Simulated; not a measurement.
# Ti_Al (0) in a 96-atom cell of AlN (P6_3mc), part 2 of 3

How does the lattice of AlN (P6_3mc) respond to Ti_Al at charge 0, and which states lie at the filling edge? The model is a cell of 96 host atoms with 1 Al taken out and 1 Ti put in.

Plane-wave PAW DFT, PBE; relaxation and single points of a defect supercell.

So far: The starting structure; Relaxing the atoms, PBE.

### 2. Relaxing the atoms, PBE (continued)

Level of this step: plane-wave PAW DFT, PBE; relaxation of all atoms of a defect supercell.

The steps of the relaxation:

| step | energy less that of the first step (eV) | largest force component (eV/Å) |
| --- | --- | --- |
| 1 | 0.0000 | 2.8198 |
| 2 | -1.7244 | 1.6855 |
| 3 | -2.5454 | 0.6846 |
| 4 | -2.5277 | 1.0367 |
| 5 | -2.6148 | 0.1487 |
| 6 | -2.6183 | 0.0685 |
| 7 | -2.6169 | 0.1692 |
| 8 | -2.6190 | 0.0115 |
| 9 | -2.6191 | 0.0068 |

Relaxation steps 4, 7 were tried and not accepted.

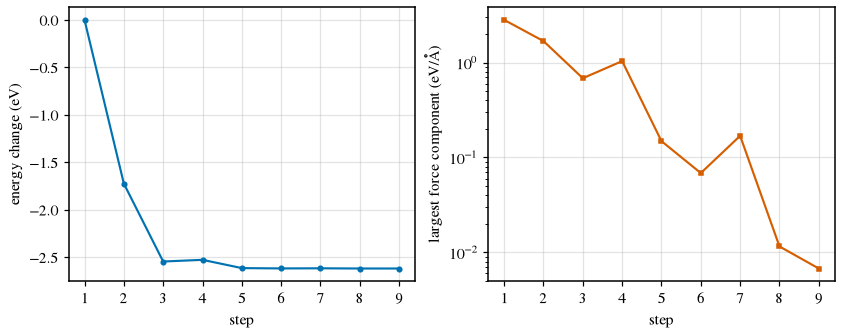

Energy and largest force along the relaxation.

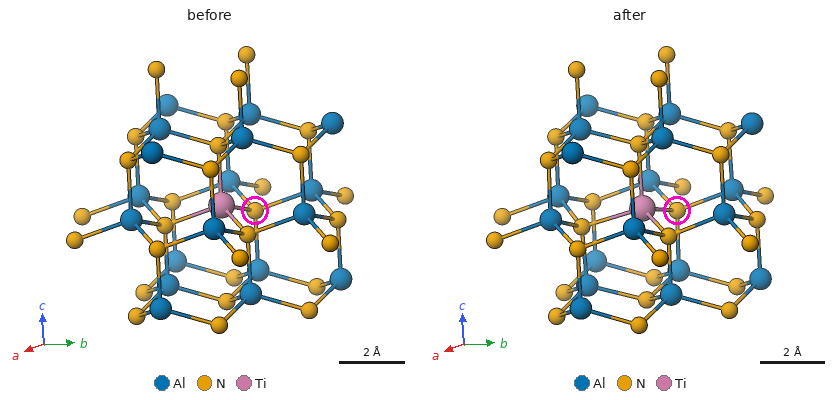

Before and after: the atoms that start within 5 Å of the centre. N82, which moves most, is ringed if it is among them.

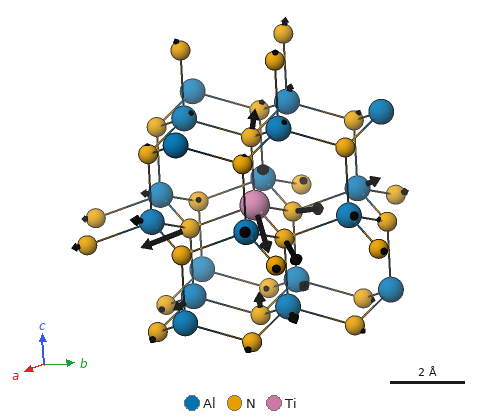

Displacements in the relaxation from the typed sites near the centre, exaggerated, the mean shift taken out; the longest in the cell stands for 0.12 Å.

The atoms that moved most (Å, from the sites as typed, ahead of the random displacement, the mean shift of all atoms taken out):

| atom | dx | dy | dz | length |
| --- | --- | --- | --- | --- |
| N82 | -0.104 | -0.061 | -0.020 | 0.123 |
| N84 | 0.019 | 0.110 | -0.035 | 0.118 |
| N83 | 0.104 | -0.039 | -0.036 | 0.117 |
| Ti77 | -0.033 | -0.017 | -0.109 | 0.115 |
| N92 | -0.016 | -0.008 | 0.051 | 0.054 |
| Al30 | -0.018 | -0.038 | 0.012 | 0.043 |
| Al76 | -0.041 | 0.002 | 0.011 | 0.043 |
| N80 | 0.001 | 0.000 | 0.043 | 0.043 |

The largest force component ends at 0.0068 eV/Å, within the tolerance of 0.01 eV/Å. The energy fell by 2.62 eV, counted from the randomly displaced start.

Neighbours of Ti77 at the end:

| atom | distance (Å) |
| --- | --- |
| N82 | 1.958 |
| N84 | 2.004 |
| N83 | 2.007 |
| N92 | 2.074 |
| N80 | 2.952 |
| Al73 | 3.017 |
| Al75 | 3.051 |
| Al74 | 3.053 |

### 3. Single point

This run also reports how far each state near the gap is spread, and the spin density at the nuclei.

q0_M1.point/input.yaml reads:

```yaml
crystal:
  checkpoint: "../q0_M1.relax_smeared.run"
  host: checkpoint
basis:
  ecutwfc: 420
  xc_grid: 2
hamiltonian:
  xc: pbe
kpoints:
  mp_grid: { grid: [1, 1, 1] }
magnetization:
  spin_polarized: true
  initial_magnetization: 1
  spin_locking: { lock_magnetization: hard }
scf:
  occupations: { method: fermi_dirac, width: 0.01 }
  max_iter: 80
output:
  forces: true
  eigenvalues: true
  charged_corrections:
    epsilon: [4.48, 4.48, 4.7]
    static_epsilon: [8.29, 8.29, 9.84]
    defect_position: [0.666667, 0.666667, 0.500109]
  eigenstates: { localisation: true }
  populations: true
  efg: {}
  band_densities: [{ bands: [v1, v1] }, { bands: [c1, c1] }]
  write_density: true
  write_potential: true
  volumetric_format: npy
  elf: true
checkpoint:
  read: "../q0_M1.relax_smeared.run"
  write: "../q0_M1.point.run"
  compress: false
  write_wavefunctions: false
  write_every: 100000
```

On the command line:

```sh
> dft run input.yaml --threads 4 --pin off --max-ram 9420MiB --backend cpu --events-out ev --progress --plain --runs-dir out
```

Numbers of over 12 decimals in the logs are rounded to 6 here.

What it wrote:

```text
[...]
crystal.checkpoint: the structure is that of <dir>, a `relax` run, at its step 9: its result, under pbe at a charge of 0 e; 96 atoms read, 1 with a starting moment; crystal.structure_sha256 for this input is
[...]
Crystal: 96 atoms, lattice volume = 1021.939 Å³
Basis set: ecut = 420 eV, 20001 PW (Γ), exchange–correlation on 150×150×144 points (8 copies of the dense FFT grid, shifted against one another)
Bands: 293, of which v1, the nominal top of the filled ones, is band 197 counted from 1 (196 counted from 0)
Symmetry: 1 space group operations
[...]
k-points: 1
[...]
Stability of the state it starts from, as read at its close in the collinear treatment: not read negative (Ritz values of 1 − χ₀K, real part plus size of imaginary part, from 0.39 to 0.94, by its mixing steps under no symmetry); [...]
Starting moments: Σ|m| = 1 μB on 1 of 96 sites; this step starts from the density that it was given
[...]
SCF iter   1: F=—  HF=-46324.358135 eV  |F-HF|=—  |Δ(HF+E_count)|=         —  Δρ=6.83e-7 (↑6.83e-7 ↓4.77e-7)  dr2=1.03e-8  dr2_m=6.28e-10  M=1.000 μB ∫|m|=1.134 μB  β_m=0.30  ethr=8.28e-12  ⟨swp⟩=3.5  Hψ=1365  notcnv=0
[...]
SCF iter   2: F=-46324.358135 eV  HF=-46324.358135 eV  |F-HF|=6.98e-10  |Δ(HF+E_count)|=   1.62e-9  Δρ=4.38e-7 (↑4.38e-7 ↓2.03e-7)  dr2=2.29e-9  dr2_m=4.01e-10  M=1.000 μB ∫|m|=1.134 μB  ethr=2.62e-12  ⟨swp⟩=6.0  Hψ=2235  notcnv=0
SCF 1 converged in 2 iterations: F = -46324.358135 eV  dr2 = 2.29e-9
[...]
SCF converged after 2 iterations
[...]
Magnetization: 1.0000 μB (197.0000 up, 196.0000 down)
Absolute magnetization: 1.1271 μB (∫|ρ↑−ρ↓|, with the PAW one-centre terms)
[...]
Per-site moments (μB) at R_I (Å): [(0.000114657, 0.783556), (5.1088548934765715e-5, 0.783576), (9.933759881898823e-5, 0.783792), [... 93 left out ...]
Free energy (F): -46324.358135 eV
[...]
Internal energy: -46324.358134 eV  (E = F + TS)
E sigma→0 (E₀):  -46324.358134 eV
Entropy (-TS):   -0.000001 eV (-0.000 meV/atom)
Fermi energy:    10.625753 (↑ 10.625753, ↓ 9.068891) eV
[...]
--- Forces (eV/Å), atoms counted from 1 ---
  atom   1  Al     0.00014184    -0.00024848     0.00022206
  atom   2  Al     0.00022711     0.00031508     0.00047754
  [... 72 atoms left out ...]
  atom  75  Al     0.00016046     0.00092376     0.00033514
  [... 1 atom left out ...]
  atom  77  Ti     0.00674490    -0.00259555    -0.00117285
  [... 2 atoms left out ...]
  atom  80  N      0.00040513    -0.00018653    -0.00134041
  [... 1 atom left out ...]
  atom  82  N     -0.00275159     0.00143857    -0.00058607
  atom  83  N     -0.00422444     0.00221956     0.00210961
  atom  84  N     -0.00257537     0.00050589    -0.00026744
  atom  85  Al     0.00054428    -0.00061910    -0.00140411
  atom  86  Al     0.00020297    -0.00012340     0.00159287
  atom  87  Al     0.00077475     0.00041812    -0.00018939
  [... 4 atoms left out ...]
  atom  92  N      0.00046700    -0.00021415     0.00095115
  [... 4 atoms left out ...]
  max |Σ_I F_I| component: 7.93e-4 eV/Å
--- PAW observables at the nuclei: V_zz in 10²¹ V/m², potentials from the cell's mean, atoms counted from 1 ---
  [... 148 lines on atoms farther from the defect left out ...]
  atom  75  Al V_zz =    +0.642970   η = 0.7580   by run symmetry: allowed
            electrostatic potential = -1231.048223 V   contact ρ = 10081.481858 e/Å³   contact ρ_s (e/Å³): all electrons +0.125416, valence +0.126689
  [... 2 lines on atoms farther from the defect left out ...]
  atom  77  Ti V_zz =    +5.641813   η = 0.5270   by run symmetry: allowed
[...]
atom  80  N  V_zz =    +0.713891   η = 0.1001   by run symmetry: allowed
[...]
atom  82  N  V_zz =    -1.728248   η = 0.3318   by run symmetry: allowed
[...]
atom  83  N  V_zz =    -1.164291   η = 0.6829   by run symmetry: allowed
[...]
atom  84  N  V_zz =    -1.198520   η = 0.6514   by run symmetry: allowed
[...]
atom  85  Al V_zz =    +0.539247   η = 0.4166   by run symmetry: allowed
[...]
atom  86  Al V_zz =    +0.782839   η = 0.6676   by run symmetry: allowed
[...]
atom  87  Al V_zz =    +0.770221   η = 0.6634   by run symmetry: allowed
[...]
atom  92  N  V_zz =    +0.727471   η = 0.3291   by run symmetry: allowed
[...]
--- Band table (eV) ---
[...]
--- Löwdin populations: 96 sites ---
  site symbol       q [e]    m [muB]
     0     Al      1.9069     0.0008
     1     Al      1.9063     0.0005
  [... 72 atoms left out ...]
    74     Al      1.9297     0.0059
  [... 1 atom left out ...]
    76     Ti     10.8954     0.8897
  [... 2 atoms left out ...]
    79      N      6.0180    -0.0007
  [... 1 atom left out ...]
    81      N      5.9519    -0.0164
    82      N      5.9680     0.0001
    83      N      5.9671    -0.0006
    84     Al      1.9269     0.0057
    85     Al      1.9265     0.0083
    86     Al      1.9265     0.0082
  [... 4 atoms left out ...]
    91      N      5.9726    -0.0007
  [... 4 atoms left out ...]
  spilling = 0.007796 (of n_electrons = 393.000000)
--- Band densities, each state counted as filled ---
  window                                       electrons  max residual (eV)  cut levels
  bands: [v1, v1]                    1.000000 + 1.000000             8.6e-6           0
  bands: [c1, c1]                    1.000000 + 1.000000             1.6e-5           0
```

Elapsed: 25 s, on 4 threads of Arm Neoverse V1, shared host; peak memory 1.8 GiB.

From eigenstates.tsv, first k-point; energies on the run's zero. The participation number counts the atoms that a state is spread over, of 96; bands count from 0.

| spin | band | energy (eV) | occupation | participation | largest share on | share |
| --- | --- | --- | --- | --- | --- | --- |
| down | 190 | 6.516 | 1.00 | 16.3 | N92 | 0.18 |
| down | 191 | 6.556 | 1.00 | 39.3 | N82 | 0.07 |
| down | 192 | 6.569 | 1.00 | 33.3 | N83 | 0.08 |
| down | 193 | 6.820 | 1.00 | 57.8 | N46 | 0.03 |
| down | 194 | 6.822 | 1.00 | 58.0 | N24 | 0.02 |
| down | 195 | 7.032 | 1.00 | 60.1 | N19 | 0.02 |
| down | 196 | 11.110 | 0.00 | 42.1 | Ti77 | 0.12 |
| down | 197 | 11.117 | 0.00 | 3.4 | Ti77 | 0.53 |
| down | 198 | 11.544 | 0.00 | 5.1 | Ti77 | 0.43 |
| down | 199 | 11.555 | 0.00 | 4.8 | Ti77 | 0.44 |
| down | 200 | 11.741 | 0.00 | 5.4 | Ti77 | 0.42 |
| up | 191 | 6.551 | 1.00 | 41.0 | N82 | 0.06 |
| up | 192 | 6.554 | 1.00 | 37.4 | N83 | 0.07 |
| up | 193 | 6.817 | 1.00 | 57.5 | N46 | 0.03 |
| up | 194 | 6.820 | 1.00 | 57.6 | N24 | 0.02 |
| up | 195 | 7.029 | 1.00 | 59.9 | N19 | 0.02 |
| up | 196 | 10.494 | 1.00 | 2.1 | Ti77 | 0.69 |
| up | 197 | 10.758 | 0.00 | 2.1 | Ti77 | 0.69 |
| up | 198 | 11.090 | 0.00 | 88.6 | Ti77 | 0.04 |
| up | 199 | 11.308 | 0.00 | 3.9 | Ti77 | 0.49 |
| up | 200 | 11.343 | 0.00 | 4.5 | Ti77 | 0.46 |
| up | 201 | 11.738 | 0.00 | 4.9 | Ti77 | 0.44 |

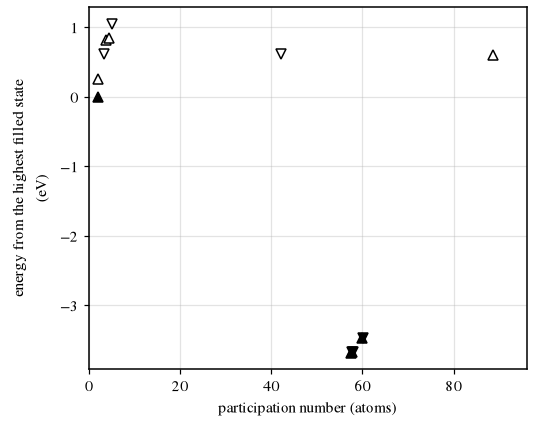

States next to the filling edge at the first k-point: energy against spread. Filled marks are occupied, open marks empty; triangles up and down are the spins.

Under PBE at the zone centre alone, the highest filled state is spin up, spread over 2 of 96 atoms, and the lowest empty one, 0.26 eV above it, is spin up, spread over 2 of 96 atoms.

Valence electrons by atom (Löwdin), nearest atoms first, with the excess over far atoms of the same element, which can also hold differences between inequivalent host sites (the log counts sites from 0):

| atom | distance from the centre (Å) | electrons | excess |
| --- | --- | --- | --- |
| Ti77 | 0.12 | 10.895 | - |
| N92 | 1.97 | 5.973 | -0.055 |
| N84 | 2.01 | 5.967 | -0.061 |
| N83 | 2.02 | 5.968 | -0.060 |
| N82 | 2.03 | 5.952 | -0.076 |
| N80 | 3.06 | 6.018 | -0.010 |
| Al87 | 3.09 | 1.927 | 0.017 |
| Al86 | 3.09 | 1.926 | 0.017 |

The largest moments in the atoms' spheres: Ti77 0.57, N82 -0.01, N92 0.00, Al74 0.00, Al75 0.00, Al86 0.00 μB.

Contact couplings A = (2/3) μ0 ge μB gN μN ρs / (2S h), for each element's most abundant magnetic isotope:

| atom | isotope | distance from the centre (Å) | contact spin density (e/Å³) | A (MHz) |
| --- | --- | --- | --- | --- |
| Al74 | 27Al | 3.13 | 0.131 | 22.6 |
| Al75 | 27Al | 3.13 | 0.125 | 21.7 |
| Ti77 | 47Ti | 0.12 | -0.558 | 20.9 |
| Al28 | 27Al | 3.16 | 0.0955 | 16.5 |
| Al78 | 27Al | 3.16 | 0.0931 | 16.1 |
| Al30 | 27Al | 3.18 | 0.0672 | 11.6 |
| Al76 | 27Al | 3.17 | 0.0630 | 10.9 |
| Al86 | 27Al | 3.09 | 0.0489 | 8.5 |
| Al87 | 27Al | 3.09 | 0.0463 | 8.0 |
| N92 | 14N | 1.97 | -0.0649 | -3.1 |

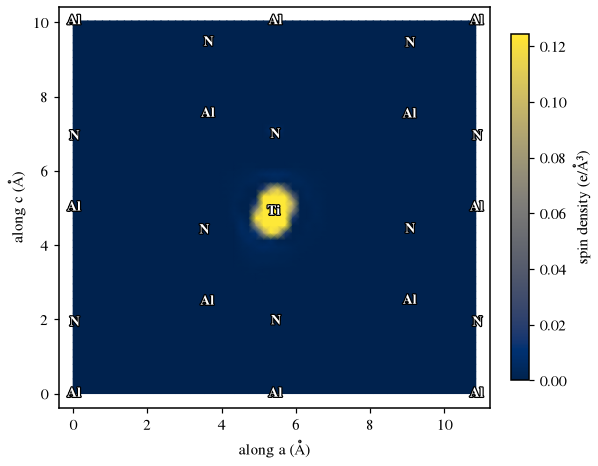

Spin density in the ac plane at fractional y = 0.667, through the centre, with atoms of Al and N and Ti within 0.45 Å of it.

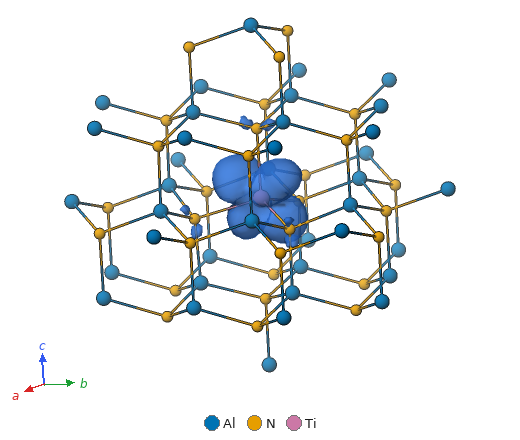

Surface of spin density = 0.021 e/Å³, which holds about 70 % of the integral of its size. Atoms within 5.5 Å of the centre are drawn.

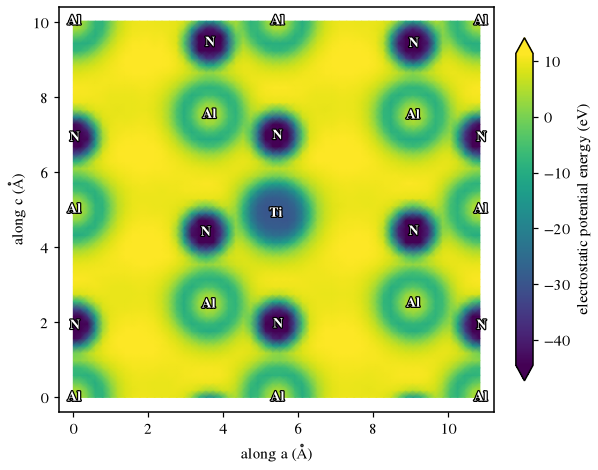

Electrostatic potential energy in the ac plane at fractional y = 0.667, through the centre, with atoms of Al and N and Ti within 0.45 Å of it. With pseudopotentials it is smooth inside the atoms' cores, unlike the true potential.

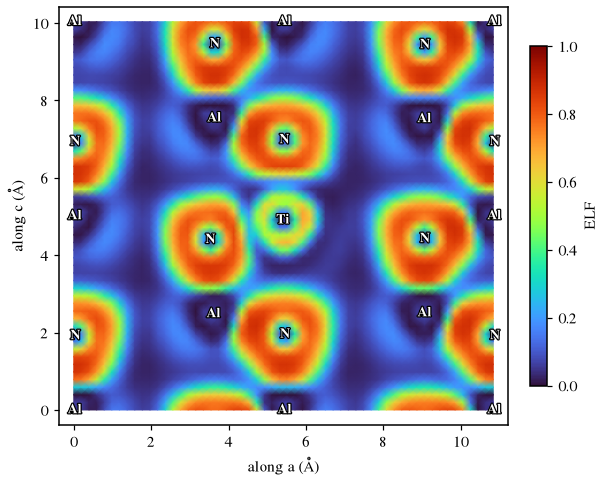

ELF in the ac plane at fractional y = 0.667, through the centre, with atoms of Al and N and Ti within 0.45 Å of it. It is the smooth field of the valence electrons, not physical close to the nuclei.

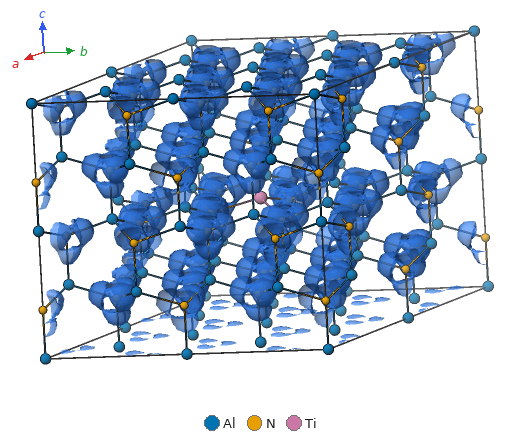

Surface of ELF = 0.81.

(Continued in part 3 of 3.)

[Logs are printed without paths, hosts, clocks, repeated set-up lines and the standing remarks that a program may print on its own settings, such as how far it seeks lower states.]

[Hosts, paths, dates, database ids (printed as entryN), source tags and the programs' standing remarks are cut or masked in the printed files.]

[A defect's name tells the site on which it was built; relaxed atoms can leave that site.]

[For some hosts the program warned that the k-mesh of the response run may be too coarse for force constants and the static dielectric constant; such warnings are not shown here.]
